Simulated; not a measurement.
# Electron bands of MgF₂

Sellaite (MgF₂) in the tetragonal space group P4₂/mnm; a = 4.625 Å and c = 3.052 Å. The plot shows bands calculated with the PBE functional (a plane-wave cutoff of 420 eV and 6 × 6 × 8 k-points). Dots are the computed points. Zero is the top of the valence band.

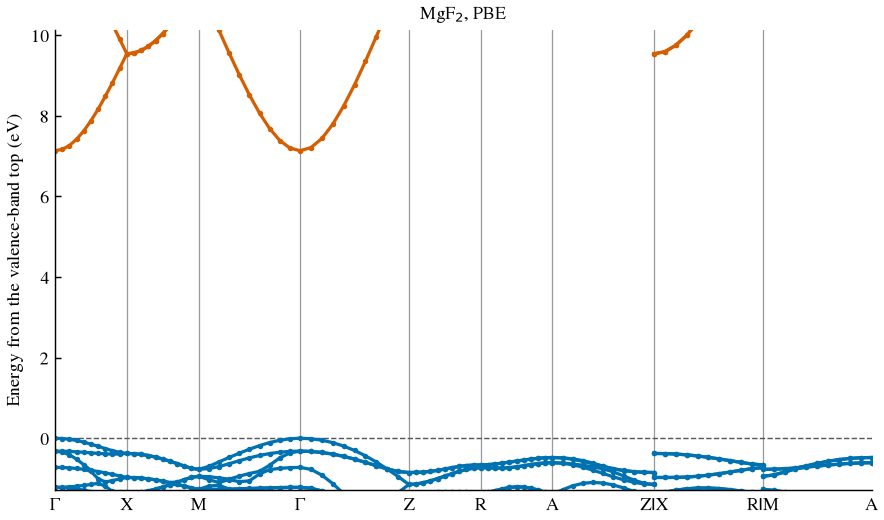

## Read from the plot

1. Where on the path is the highest filled state?
2. Where does the lowest empty state lie?
3. Is the gap on this path direct, and how large is it?

## Answers

1. At Γ.
2. At Γ.
3. Direct, 7.13 eV.

PBE as a rule gives too small a gap, so the measured one is probably larger.

Cost of the run (SCF and bands, PBE, MgF2, 6 atoms, k-mesh 6×6×8, cutoff 420 eV): 11 s of wall time on 1 × NVIDIA H100 80GB HBM3 (shared by up to 6 runs) with 3 threads of AMD EPYC 7R13 (Zen 3), shared host.
